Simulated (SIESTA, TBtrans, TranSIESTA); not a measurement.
# Green-function transport: 1,10-decanedithiolate between adatoms on two Au(111) faces, 3 x 3 cell (relaxed at zero bias, lead layers held), part 3 of 4

The experiment to be met: conductance 5.8e-6 G₀ ± 5.2e-7 at 300 K (scanning-tunnelling-microscope break junction, peak of the conductance histogram; Charge Transport in Single Au|Alkanedithiol|Au Junctions: Coordination Geometries and Conformational Degrees of Freedom (2008), arxiv:0802.2407). Which level of theory is enough for the transmission of 1,10-decanedithiolate between adatoms on two Au(111) faces, 3 x 3 cell (relaxed at zero bias, lead layers held)? The current runs along the third cell vector; the first and last atoms are layers of the leads.

SIESTA 5.4.2, TBtrans 5.4.2 and TranSIESTA 5.4.2; PBE, numerical atomic orbitals (DZP, SZP on the leads), PseudoDojo norm-conserving files converted to PSML; other levels are named step by step (the session's first sound run).

So far, transmission at the Fermi level: step 5 (transmission at zero bias, 106 atoms, case PBE, DZP, SZP on …) 6.5e-5. Also open channels of the lead: step 5 7.69.

### Step 7. Transmission at zero bias, 42 atoms, case leads gold chains, as built

This step: PBE, numerical atomic orbitals (DZP), PseudoDojo norm-conserving files converted to PSML; open system by non-equilibrium Green functions (TBtrans 5.4.2).

The input, TBT.fdf:

```
TS.Voltage 0 eV
%block TBT.k
  1 0 0 0.0
  0 1 0 0.0
  0 0 1 0.0
%endblock TBT.k
%block TBT.Contour.line
  from -2.0125 eV to 2.0125 eV
  delta 0.025 eV
  method mid-rule
%endblock TBT.Contour.line
TBT.T.Bulk true
TBT.DOS.Gf true
TBT.T.Eig 3
TBT.Elecs.Eta 0.0001 eV
TBT.DOS.A true
TBT.Current.Orb true
%include DEV.fdf
```

The run is started by

```bash
> OMP_NUM_THREADS=1 mpirun -n 8 tbtrans TBT.fdf > chain.tbt0.out
```

The log of the run:

```text
[set-up: chosen lines alone; mixer, timer, moment and ruler lines and repeats of a warning are left out throughout]
                           *  WELCOME TO TBtrans  *
reinit: Reading from file TBT.fdf
reinit: System Label: DEV
tbt: Number of transport k-points = 1
tbt: Electronic temperature (reference)             =  300.0000 K
tbt: No applied bias
tbt:           >> Electrodes <<
tbt: >> Left
tbt:   Chemical shift                               =    0.000000 eV
tbt:   Electronic temperature                       =  300.000000 K
[...]
tbt:   Electronic temperature                       =  300.000000 K
tbt:   Electrode self-energy imaginary Eta          =  0.1000E-03 eV
ts:              >> TBtrans contour <<
 Left principal cell is perfect!
 Right principal cell is perfect!
Region (36): [A]-device
  [ 4 -- 39 ]
  [ 1 -- 3 ]
  [ 4 -- 5 ]
  [ 40 -- 42 ]
  [ 38 -- 39 ]
Region (6): [TRI] device region
tbt: [memory] sum of electrode and sparse: 2.885 MB
tbt: Estimated file size of DEV.TBT.nc: 31.280 MB
[...]
Currents (ensure entire Fermi function window):
Left -> Right, V [V] / I [A]:  0.00000     V /  0.00000     A
Left -> Right, V [V] / P [W]:  0.00000     V /  0.00000     W
```

Elapsed: 2.2 s, on 8 MPI ranks of Arm Neoverse N1, shared host; peak memory 0.35 GiB.

One spin. Table of transmission by energy, zero at the Fermi level:

```csv
energy (eV),transmission
-2.0000,0.00544
-1.7500,0.0352
-1.6250,0.146
-1.5000,0.0279
-1.2500,3.1e-4
-1.0000,5.4e-5
-0.7500,5.5e-5
-0.5000,1.2e-4
-0.2500,0.00248
-0.1250,0.331
0.0000,3.4e-4
0.2500,4.0e-6
0.5000,4.7e-7
0.7500,5.1e-8
1.0000,3.2e-10
1.2500,1.2e-9
1.5000,6.9e-11
1.7500,1.0e-8
2.0000,5.1e-8
```

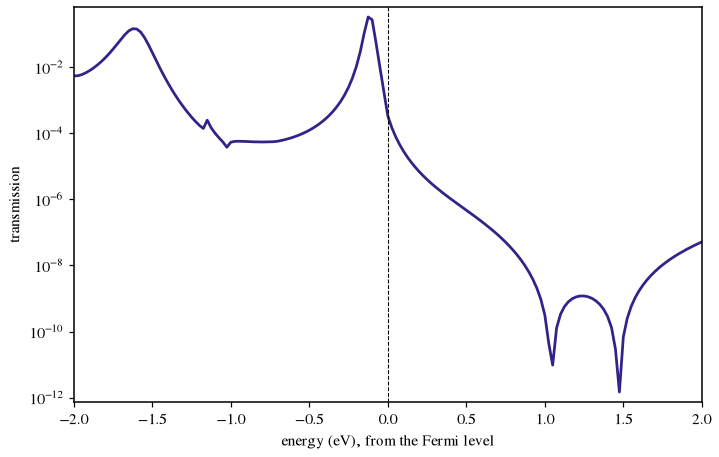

Transmission, plotted against energy.

The conductance is 0.0114 G0, 177 times that of the case PBE, DZP, SZP on leads, periodic. That is a thermal mean; T at the Fermi level itself gives 3.4e-4 G0.

### Step 8. The junction at zero bias, 106 atoms, case basis SZ, basis lead SZ

This step: PBE, numerical atomic orbitals (SZ, SZ on the leads), PseudoDojo norm-conserving files converted to PSML; periodic run of the junction (SIESTA 5.4.2).

System of this step: 1,10-decanedithiolate between adatoms on two Au(111) faces, 3 x 3 cell as built, then relaxed. The cell holds 106 atoms: 74 Au, 2 S, 10 C and 20 H. Cell: a = 8.846 Å, b = 8.846 Å, c = 36.683 Å, α = 90.0°, β = 90.0°, γ = 60.0°. Regions: left electrode layer, 27 atoms (27 Au); scattering region, 52 atoms (20 Au, 2 S, 10 C and 20 H); right electrode layer, 27 atoms (27 Au). The structure's axis is c.

Changed here: basis SZ, basis lead SZ. A smaller basis is cheaper as a rule and a larger one more complete; the conductance shows what that is worth. The electrode was run again at this level first.

The input, DEV.fdf:

```
SystemLabel DEV
NumberOfAtoms 106
NumberOfSpecies 4
%block ChemicalSpeciesLabel
  1 79 Au
  2 16 S
  3 6 C
  4 1 H
%endblock ChemicalSpeciesLabel
LatticeConstant 1.0 Ang
%block LatticeVectors
  8.845906 0.000000 0.000000
  4.422953 7.660779 0.000000
  0.000000 0.000000 36.683069
%endblock LatticeVectors
AtomicCoordinatesFormat Ang
%block AtomicCoordinatesAndAtomicSpecies
  0.000000 0.000000 1.203775 1
  1.474318 2.553593 1.203775 1
  2.948635 5.107186 1.203775 1
  2.948635 0.000000 1.203775 1
  4.422953 2.553593 1.203775 1
  5.897271 5.107186 1.203775 1
  5.897271 0.000000 1.203775 1
  7.371588 2.553593 1.203775 1
  8.845906 5.107186 1.203775 1
  1.474318 0.851198 3.611326 1
  2.948635 3.404791 3.611326 1
  4.422953 5.958384 3.611326 1
  4.422953 0.851198 3.611326 1
  5.897271 3.404791 3.611326 1
  7.371588 5.958384 3.611326 1
  7.371588 0.851198 3.611326 1
  8.845906 3.404791 3.611326 1
  10.320223 5.958384 3.611326 1
  2.948635 1.702395 6.018877 1
  4.422953 4.255988 6.018877 1
  5.897271 6.809581 6.018877 1
  5.897271 1.702395 6.018877 1
  7.371588 4.255988 6.018877 1
  8.845906 6.809581 6.018877 1
  8.845906 1.702395 6.018877 1
  10.320223 4.255988 6.018877 1
  11.794541 6.809581 6.018877 1
  4.411153 2.515524 8.106294 1
  3.790762 4.712881 8.730067 2
  4.760053 5.079320 10.267251 3
[... 70 atom lines left out ...]
  5.897271 1.702395 35.479294 1
  7.371588 4.255988 35.479294 1
  8.845906 6.809581 35.479294 1
  8.845906 1.702395 35.479294 1
  10.320223 4.255988 35.479294 1
  11.794541 6.809581 35.479294 1
%endblock AtomicCoordinatesAndAtomicSpecies
XC.Functional GGA
XC.Authors PBE
PAO.BasisSize SZ
PAO.EnergyShift 0.01 Ry
PAO.SplitNorm 0.15
Mesh.Cutoff 300 Ry
ElectronicTemperature 300 K
Spin non-polarized
MaxSCFIterations 200
SCF.MustConverge true
SCF.DM.Tolerance 0.0001
SCF.H.Tolerance 0.001 eV
SCF.Mixer.Method Pulay
SCF.Mixer.Weight 0.05
SCF.Mixer.History 10
WriteMullikenPop 1
%block PAO.BasisSizes
  Au SZ
%endblock PAO.BasisSizes
%block kgrid.MonkhorstPack
  4 0 0 0.0
  0 4 0 0.0
  0 0 2 0.0
%endblock kgrid.MonkhorstPack
%block TS.Elecs
  Left
  Right
%endblock TS.Elecs
%block TS.Elec.Left
  HS ELEC.TSHS
  chemical-potential Left
  semi-inf-direction -A3
  electrode-position 1
  bulk false
  Eta 0.0001 eV
  Out-of-core true
  tbt.Out-of-core false
%endblock TS.Elec.Left
%block TS.Elec.Right
  HS ELEC.TSHS
  chemical-potential Right
  semi-inf-direction +A3
  electrode-position end -1
  bulk false
  Eta 0.0001 eV
  Out-of-core true
  tbt.Out-of-core false
%endblock TS.Elec.Right
%block TS.ChemPots
  Left
  Right
%endblock TS.ChemPots
%block TS.ChemPot.Left
  mu V/2
  contour.eq
    begin
      C-Left
      T-Left
    end
%endblock TS.ChemPot.Left
%block TS.Contour.C-Left
  part circle
  from -130.0 eV + V/2 to -10 kT + V/2
  points 40
  method g-legendre
%endblock TS.Contour.C-Left
%block TS.Contour.T-Left
  part tail
  from prev to inf
  points 10
  method g-fermi
%endblock TS.Contour.T-Left
%block TS.ChemPot.Right
  mu -V/2
  contour.eq
    begin
      C-Right
      T-Right
    end
%endblock TS.ChemPot.Right
%block TS.Contour.C-Right
  part circle
  from -130.0 eV - V/2 to -10 kT - V/2
  points 40
  method g-legendre
%endblock TS.Contour.C-Right
%block TS.Contour.T-Right
  part tail
  from prev to inf
  points 10
  method g-fermi
%endblock TS.Contour.T-Right
TS.Elecs.Neglect.Principal true
TS.Contours.Eq.Pole 2.5 eV
%block TS.Contours.nEq
  neq
%endblock TS.Contours.nEq
%block TS.Contour.nEq.neq
  part line
  from -|V|/2 - 5 kT to |V|/2 + 5 kT
  delta 0.02 eV
  method mid-rule
%endblock TS.Contour.nEq.neq
SaveElectrostaticPotential true
DM.UseSaveDM true
SolutionMethod diagon
TS.HS.Save true
```

The run is started by

```bash
> OMP_NUM_THREADS=1 mpirun -n 8 siesta DEV.fdf > sz.scf0.out
```

The log of the run:

```text
[...]
initatomlists: Number of atoms, orbitals, and projectors:    106   808  2066
siesta: k-grid: Number of k-points = 23
Attempting to read DM from file... Failed...
InitMesh: MESH = 80 x 80 x 384 = 2457600
[...]
iscf     Eharris(eV)        E_KS(eV)     FreeEng(eV)     dDmax    Ef(eV) dHmax(eV)
[...]
scf:   16  -300501.137018  -300501.137021  -300501.153962  0.000418  0.751161  0.004401
   scf:   17  -300501.136975  -300501.137010  -300501.153945  0.000216  0.751761  0.013426
   scf:   18  -300501.137035  -300501.137028  -300501.153965  0.000183  0.751995  0.002696
   scf:   19  -300501.137026  -300501.137028  -300501.153966  0.000072  0.751960  0.000720
[...]
SCF Convergence by DM+H criterion
max |DM_out - DM_in|         :     0.0000720038
max |H_out - H_in|      (eV) :     0.0007201864
SCF cycle converged after 19 iterations
siesta:         Total = -300501.137028
siesta:         Fermi =       0.751960
dhscf: Vacuum level (max, mean) =    2.352787    2.038200 eV
Job completed
```

Wall time 6.6 min (8 MPI ranks); peak memory 1.8 GiB.

The largest force on an atom between the electrode layers is 2.7 eV/Å.

### Step 9. T(E) at 0 V, 106 atoms, case basis SZ, basis lead SZ

This step: PBE, numerical atomic orbitals (SZ, SZ on the leads), PseudoDojo norm-conserving files converted to PSML; Hamiltonian of the periodic cell between leads' self-energies (TBtrans 5.4.2).

The input, TBT.fdf:

```
TS.Voltage 0 eV
TBT.HS DEV.TSHS
%block TBT.k
  4 0 0 0.0
  0 4 0 0.0
  0 0 1 0.0
%endblock TBT.k
%block TBT.Contour.line
  from -1.02 eV to 1.02 eV
  delta 0.04 eV
  method mid-rule
%endblock TBT.Contour.line
TBT.T.Bulk true
TBT.DOS.Gf true
TBT.T.Eig 3
TBT.Elecs.Eta 0.0001 eV
%include DEV.fdf
```

The run is started by

```bash
> OMP_NUM_THREADS=1 mpirun -n 8 tbtrans TBT.fdf > sz.tbt0.out
```

The log of the run:

```text
[set-up: chosen lines alone; mixer, timer, moment and ruler lines and repeats of a warning are left out throughout]
                           *  WELCOME TO TBtrans  *
reinit: Reading from file TBT.fdf
reinit: System Label: DEV
tbt: Number of transport k-points = 10
tbt: Electronic temperature (reference)             =  300.0000 K
tbt: No applied bias
tbt:           >> Electrodes <<
tbt: >> Left
tbt:   Chemical shift                               =    0.000000 eV
tbt:   Electronic temperature                       =  300.000000 K
[...]
tbt:   Electronic temperature                       =  300.000000 K
tbt:   Electrode self-energy imaginary Eta          =  0.1000E-03 eV
ts:              >> TBtrans contour <<
 Left principal cell is perfect!
 Right principal cell is perfect!
Region (52): [A]-device
  [ 28 -- 79 ]
  [ 1 -- 27 ]
  [ 28 -- 35 ]
  [ 80 -- 106 ]
  [ 62 -- 79 ]
Region (5): [TRI] device region
tbt: [memory] sum of electrode and sparse: 15.014 MB
tbt: Estimated file size of DEV.TBT.nc: 1.594 MB
[...]
Currents (ensure entire Fermi function window):
Left -> Right, V [V] / I [A]:  0.00000     V /  0.00000     A
Left -> Right, V [V] / P [W]:  0.00000     V /  0.00000     W
```

Elapsed: 4 min, on 8 MPI ranks; peak memory 0.56 GiB.

One spin. Transmission against energy, zero at the Fermi level:

```csv
energy (eV),transmission
-1.000,1.9e-5
-0.800,1.3e-5
-0.600,9.7e-6
-0.400,8.0e-6
-0.200,7.0e-6
0.000,6.6e-6
0.200,6.5e-6
0.400,6.6e-6
0.600,7.2e-6
0.800,8.1e-6
1.000,9.7e-6
```

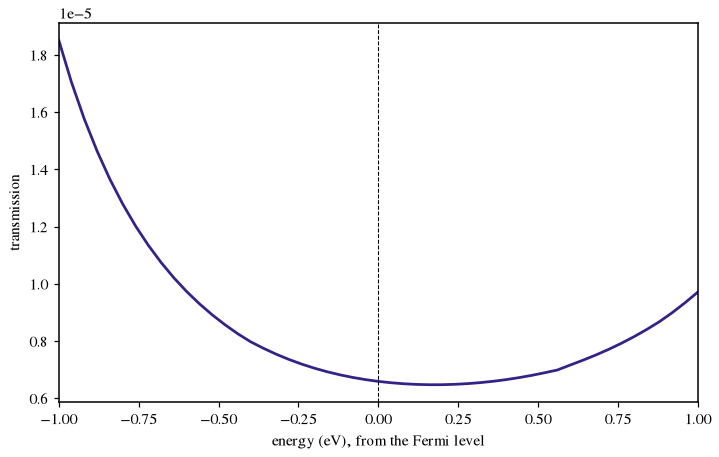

Transmission against energy.

The conductance is 6.6e-6 G0, 0.10 times that of the case PBE, DZP, SZP on leads, periodic. At the Fermi level one eigenchannel carries it, with T = 6.6e-6 (means over the transverse mesh). The thermopower is positive, since T(E) falls through the Fermi level. By hand: Mott's formula S = −(π²k²T/3e) d ln T/dE has the factor 7.33 µV/K × eV at 300 K; T(−0.05 eV) = 6.67e-6 and T(+0.05 eV) = 6.53e-6 give a slope of -0.208 per eV and S ≈ 1.52 µV/K, against 1.54 from the full integral.

### Step 10. Self-consistent junction, 0 V, 106 atoms, case functional LDA

This step: LDA, numerical atomic orbitals (DZP, SZP on the leads), PseudoDojo norm-conserving files converted to PSML; periodic run of the junction (SIESTA 5.4.2).

Changed here: functional LDA. The functional moves the levels of the channel against the Fermi level. The electrode was run again at this level first.

Edit DEV.fdf of step 8 so:

```diff
@@ -55,5 +55,5 @@
 %endblock AtomicCoordinatesAndAtomicSpecies
-XC.Functional GGA
-XC.Authors PBE
-PAO.BasisSize SZ
+XC.Functional LDA
+XC.Authors PW92
+PAO.BasisSize DZP
 PAO.EnergyShift 0.01 Ry
@@ -72,3 +72,3 @@
 %block PAO.BasisSizes
-  Au SZ
+  Au SZP
 %endblock PAO.BasisSizes
```

The run is started by

```bash
> OMP_NUM_THREADS=1 mpirun -n 8 siesta DEV.fdf > lda.scf0.out
```

The log of the run:

```text
[...]
initatomlists: Number of atoms, orbitals, and projectors:    106  1218  2066
siesta: k-grid: Number of k-points = 23
Attempting to read DM from file... Failed...
InitMesh: MESH = 80 x 80 x 384 = 2457600
[...]
iscf     Eharris(eV)        E_KS(eV)     FreeEng(eV)     dDmax    Ef(eV) dHmax(eV)
[...]
scf:   23  -299522.625108  -299522.625101  -299522.692584  0.000061 -2.991726  0.002788
   scf:   24  -299522.625101  -299522.625101  -299522.692587  0.000031 -2.991635  0.001541
   scf:   25  -299522.625090  -299522.625096  -299522.692592  0.000049 -2.991502  0.001518
   scf:   26  -299522.625092  -299522.625094  -299522.692593  0.000035 -2.991602  0.000673
[...]
SCF Convergence by DM+H criterion
max |DM_out - DM_in|         :     0.0000348378
max |H_out - H_in|      (eV) :     0.0006734501
SCF cycle converged after 26 iterations
siesta:         Total = -299522.625094
siesta:         Fermi =      -2.991602
dhscf: Vacuum level (max, mean) =    1.380398    0.863009 eV
Job completed
```

The job ended after 24 min (8 MPI ranks; peak memory 2.2 GiB).

The largest force on an atom between the electrode layers is 1.4 eV/Å; atoms there that the relaxation held count too.

### Step 11. T(E) at 0 V, 106 atoms, case functional LDA

This step: LDA, numerical atomic orbitals (DZP, SZP on the leads), PseudoDojo norm-conserving files converted to PSML; Hamiltonian of the periodic cell between leads' self-energies (TBtrans 5.4.2).

TBT.fdf is that of step 9.

The run is started by

```bash
> OMP_NUM_THREADS=1 mpirun -n 8 tbtrans TBT.fdf > lda.tbt0.out
```

The log of the run:

```text
[set-up: chosen lines alone; mixer, timer, moment and ruler lines and repeats of a warning are left out throughout]
                           *  WELCOME TO TBtrans  *
reinit: Reading from file TBT.fdf
reinit: System Label: DEV
tbt: Number of transport k-points = 10
tbt: Electronic temperature (reference)             =  300.0000 K
tbt: No applied bias
tbt:           >> Electrodes <<
tbt: >> Left
tbt:   Chemical shift                               =    0.000000 eV
tbt:   Electronic temperature                       =  300.000000 K
[...]
tbt:   Electronic temperature                       =  300.000000 K
tbt:   Electrode self-energy imaginary Eta          =  0.1000E-03 eV
ts:              >> TBtrans contour <<
 Left principal cell is perfect!
 Right principal cell is perfect!
Region (52): [A]-device
  [ 28 -- 79 ]
  [ 1 -- 27 ]
  [ 28 -- 35 ]
  [ 80 -- 106 ]
  [ 62 -- 79 ]
Region (5): [TRI] device region
tbt: [memory] sum of electrode and sparse: 29.845 MB
tbt: Estimated file size of DEV.TBT.nc: 2.394 MB
[...]
Currents (ensure entire Fermi function window):
Left -> Right, V [V] / I [A]:  0.00000     V /  0.00000     A
Left -> Right, V [V] / P [W]:  0.00000     V /  0.00000     W
```

It took 8.3 min on 8 MPI ranks; peak memory 0.81 GiB.

One spin. Table of transmission by energy, zero at the Fermi level:

```csv
energy (eV),transmission
-1.000,0.00294
-0.960,0.00305
-0.880,0.00261
-0.760,0.00148
-0.640,7.3e-4
-0.520,3.7e-4
-0.400,2.0e-4
-0.280,1.2e-4
-0.160,9.3e-5
-0.040,8.0e-5
0.000,7.3e-5
0.040,6.6e-5
0.160,4.2e-5
0.280,4.1e-5
0.400,6.7e-5
0.520,5.6e-5
0.640,4.0e-5
0.760,3.1e-5
0.880,2.5e-5
1.000,2.1e-5
```

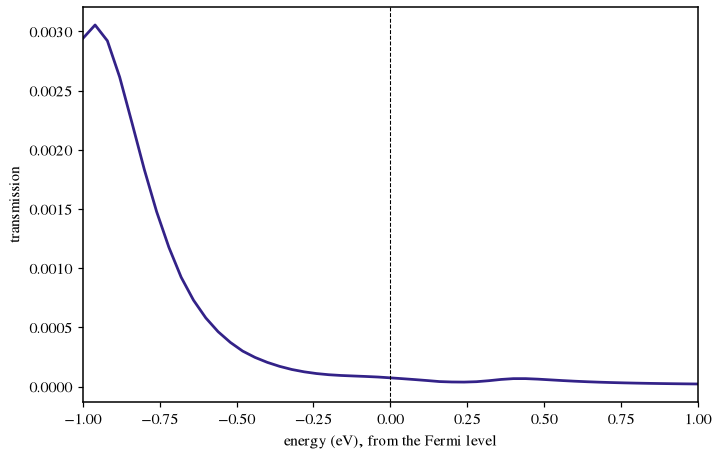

Transmission against energy.

The conductance is 7.3e-5 G0, 13 % over that of the case PBE, DZP, SZP on leads, periodic. At the Fermi level one eigenchannel carries it, with T = 7.3e-5 (means over the transverse mesh). The thermopower is positive, since T(E) falls through the Fermi level. By hand: Mott's formula S = −(π²k²T/3e) d ln T/dE has the factor 7.33 µV/K × eV at 300 K; T(−0.05 eV) = 8.14e-5 and T(+0.05 eV) = 6.43e-5 give a slope of -2.37 per eV and S ≈ 17.4 µV/K, against 16.8 from the full integral.

### Step 12. T(E) at 0 V, 106 atoms, case transverse k mesh 1×1

This step: PBE, numerical atomic orbitals (DZP, SZP on the leads), PseudoDojo norm-conserving files converted to PSML; Hamiltonian of the periodic cell between leads' self-energies (TBtrans 5.4.2).

Changed here: transverse k mesh 1×1. Tunnelling and scattering vary across the zone, so the transverse mesh is tested.

Edit TBT.fdf of step 11 so:

```diff
@@ -3,4 +3,4 @@
 %block TBT.k
-  4 0 0 0.0
-  0 4 0 0.0
+  1 0 0 0.0
+  0 1 0 0.0
   0 0 1 0.0
```

The run is started by

```bash
> OMP_NUM_THREADS=1 mpirun -n 8 tbtrans TBT.fdf > gamma.tbt0.out
```

The log of the run:

```text
[set-up: chosen lines alone; mixer, timer, moment and ruler lines and repeats of a warning are left out throughout]
                           *  WELCOME TO TBtrans  *
reinit: Reading from file TBT.fdf
reinit: System Label: DEV
tbt: Number of transport k-points = 1
tbt: Electronic temperature (reference)             =  300.0000 K
tbt: No applied bias
tbt:           >> Electrodes <<
tbt: >> Left
tbt:   Chemical shift                               =    0.000000 eV
tbt:   Electronic temperature                       =  300.000000 K
[...]
tbt:   Electronic temperature                       =  300.000000 K
tbt:   Electrode self-energy imaginary Eta          =  0.1000E-03 eV
ts:              >> TBtrans contour <<
 Left principal cell is perfect!
 Right principal cell is perfect!
Region (52): [A]-device
  [ 28 -- 79 ]
  [ 1 -- 27 ]
  [ 28 -- 35 ]
  [ 80 -- 106 ]
  [ 62 -- 79 ]
Region (5): [TRI] device region
tbt: [memory] sum of electrode and sparse: 29.842 MB
tbt: Estimated file size of DEV.TBT.nc: 256.793 kB
[...]
Currents (ensure entire Fermi function window):
Left -> Right, V [V] / I [A]:  0.00000     V /  0.00000     A
Left -> Right, V [V] / P [W]:  0.00000     V /  0.00000     W
```

Wall time 52 s (8 MPI ranks); peak memory 0.8 GiB.

One spin. The transmission by energy, zero at the Fermi level:

```csv
energy (eV),transmission
-1.000,0.00298
-0.880,0.00153
-0.760,6.4e-4
-0.640,1.9e-4
-0.520,4.7e-5
-0.400,1.9e-5
-0.280,3.2e-5
-0.160,1.4e-4
-0.040,3.1e-4
0.000,3.2e-4
0.040,3.0e-4
0.160,2.1e-4
0.280,1.4e-4
0.400,9.2e-5
0.520,6.6e-5
0.640,5.1e-5
0.760,4.0e-5
0.880,3.3e-5
1.000,2.9e-5
```

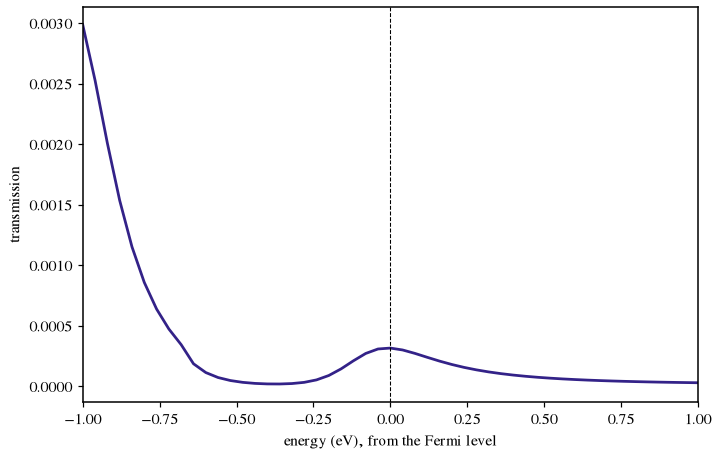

Transmission, plotted against energy.

The conductance is 3.0e-4 G0, 4.6 times that of the case PBE, DZP, SZP on leads, periodic. At the Fermi level one eigenchannel carries it, with T = 3.2e-4.

[end of part 3 of 4]

[Logs are printed without paths, hosts, clocks, repeated set-up lines and the standing remarks that a program may print on its own settings, such as how far it seeks lower states.]

[Hosts, paths, dates, database ids (printed as entryN), source tags and the programs' standing remarks are cut or masked in the printed files.]

[The hand estimate by Mott's formula is printed only where it lies within 25 % of the full integral.]
